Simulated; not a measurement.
# V_Ga(2) in Ga₂O₃ by PBEsol and r²SCAN

A Ga vacancy (V_Ga(2)) in Ga₂O₃ (C2/m), in a supercell of 120 atoms, run with PBEsol and with r²SCAN, both on r²SCAN geometries, the first with 1 × 1 × 1 k-points, the second with 2 × 2 × 2 k-points. Chemical potentials are those of the pure elements in each functional. For Ga this is the Ga-rich limit, where the defect costs the most; other conditions shift all charge states alike. Each panel has its own valence edge at zero. The table lists the levels that lie inside the gap in both.

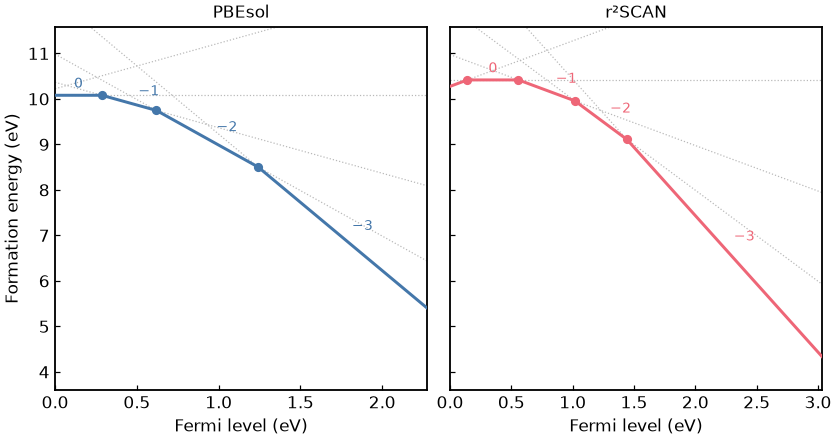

| level above the valence edge (eV) | PBEsol | r²SCAN |
| --- | --- | --- |
| ε(0/−1) | 0.29 | 0.56 |
| ε(−1/−2) | 0.62 | 1.02 |
| ε(−2/−3) | 1.24 | 1.44 |
| gap | 2.28 | 3.04 |

The gap opens from 2.28 eV in PBEsol to 3.04 eV in r²SCAN. Through the gap the lowest state goes 0 → −1 → −2 → −3 in PBEsol and +1 → 0 → −1 → −2 → −3 in r²SCAN. Of the levels inside both gaps, counted from each one's valence edge, ε(−1/−2) moves the most, up by 0.40 eV. Under these conditions the neutral defect costs 10.08 eV in PBEsol and 10.42 eV in r²SCAN. The k-points differ too, so differences of a tenth of an eV needn't come from the functional. Charge states from +1 to −3 were run. Levels within about 0.2 eV of a band edge can't be told from shallow ones in a cell of 120 atoms. Dotted lines continue the other charge states.

Values given without a source come from calculations.

Wall times in the study that this comes from, which may hold more runs than are used here, on shared hosts:

| run | level | formula | atoms | charge | k-mesh | cutoff | hardware | runs | wall time |
| --- | --- | --- | --- | --- | --- | --- | --- | --- | --- |
| cell relaxation | r2SCAN | Ga2O3 | 10 | 0 | 9×9×5 | 500 eV | 1 × NVIDIA GB200 (shared by up to 2 runs) with 32 threads of Arm Neoverse V2 | 1 | 5.5 s |
| DFPT phonons | PBEsol | Ga2O3 | 10 | 0 | 8×8×4 | 420 eV | 1 × NVIDIA GB200 (shared by up to 2 runs) with 32 threads of Arm Neoverse V2 | 1 | 26 s |
| SCF | r2SCAN | Ga2O3 | 10 to 120 | 0 | 1×1×1 to 9×9×5 | 500 eV | 1 × NVIDIA GB200 (shared by up to 2 runs) with 32 threads of Arm Neoverse V2 | 3 | 1.4 to 2 s each |
| relaxation of atoms | r2SCAN | Ga2O3; Ga47O72 | 20 to 120 | -3 to +1 | 1×1×1 to 1×3×2 | 500 eV | 1 × NVIDIA GB200 (shared by up to 2 runs) with 32 threads of Arm Neoverse V2 | 6 | 2.9 to 19 s each |
| relaxation of atoms | r2SCAN, spin-polarised | Ga47O72 | 119 | -2 to +1 | 1×1×1 | 500 eV | 1 × NVIDIA GB200 (shared by up to 2 runs) with 32 threads of Arm Neoverse V2 | 5 | 33 to 54 s each |
| SCF and bands | r2SCAN | Ga2O3 | 10 | 0 | 9×9×5 | 500 eV | 1 × NVIDIA GB200 (shared by up to 2 runs) with 32 threads of Arm Neoverse V2 | 2 | 5 to 8.7 s each |
| SCF, from a saved state | r2SCAN | Ga47O72 | 119 | -3 to +1 | 2×2×2 | 500 eV | 1 × NVIDIA GB200 (shared by up to 2 runs) with 32 threads of Arm Neoverse V2 | 3 | 9.2 to 10 s each |
| SCF, from a saved state | r2SCAN, spin-polarised | Ga47O72 | 119 | 0 | 2×2×2 | 500 eV | 1 × NVIDIA GB200 (shared by up to 2 runs) with 32 threads of Arm Neoverse V2 | 6 | 13 to 28 s each |
| SCF and fields at the nuclei, from a saved state | r2SCAN, spin-polarised | Ga47O72 | 119 | -2 to +1 | 2×2×2 | 500 eV | 1 × NVIDIA GB200 (shared by up to 2 runs) with 32 threads of Arm Neoverse V2 | 5 | 17 to 24 s each |
| place-levels (post-processing) | r2SCAN | Ga47O72 | 119 | 0 | – | – | 32 threads of Arm Neoverse V2 | 1 | 1.1 s |
| SCF | PBEsol | Ga47O72; Ga2O3 | 60 to 119 | -3 to +1 | 1×1×1 to 1×1×2 | 420 eV | 1 × NVIDIA GB200 (shared by up to 2 runs) with 32 threads of Arm Neoverse V2 | 4 | 1.5 to 2.8 s each |
| SCF | PBEsol, spin-polarised | Ga47O72 | 119 | -2 to +1 | 1×1×1 | 420 eV | 1 × NVIDIA GB200 (shared by up to 2 runs) with 32 threads of Arm Neoverse V2 | 5 | 3.4 to 4 s each |
| SCF and bands | PBEsol | Ga2O3 | 10 | 0 | 9×9×5 | 420 eV | 1 × NVIDIA GB200 (shared by up to 2 runs) with 32 threads of Arm Neoverse V2 | 1 | 3.6 s |
| place-levels (post-processing) | PBEsol | Ga47O72 | 119 | 0 | – | – | 32 threads of Arm Neoverse V2 | 1 | 0.66 s |

Each time is that of one step. Some steps read the files of earlier runs, which need not all be listed here.
